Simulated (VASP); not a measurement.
# Counting the atoms in a cell of AlCo

AlCo (space group Pm3̄m, No. 221); a = 2.799 Å. This is the relaxed structure, by LDA in VASP.

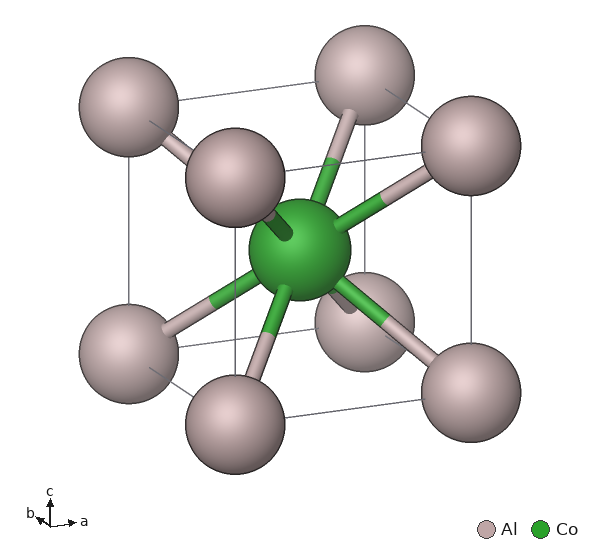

An atom on a face belongs half to this cell, one on an edge a quarter and one at a corner an eighth, since the neighbouring cells share it. That gives:

| element | place | drawn | share of each | atoms |
| --- | --- | --- | --- | --- |
| Al | at a corner | 8 | 1/8 | 1 |
| Co | inside | 1 | 1 | 1 |

So the cell holds 1 Al and 1 Co, which is one formula unit of AlCo.

Its volume is 21.93 Å³ and the atoms in it weigh 85.91 u, so the density is 85.91 × 1.6605 / 21.93 = 6.50 g/cm³.

The run (VASP, cell relaxation, LDA, spin-polarised, AlCo, 2 atoms, k-mesh 8×8×8, cutoff 520 eV) took 46 s on 2 MPI ranks of AMD EPYC 7R43 (Zen 3), shared host.
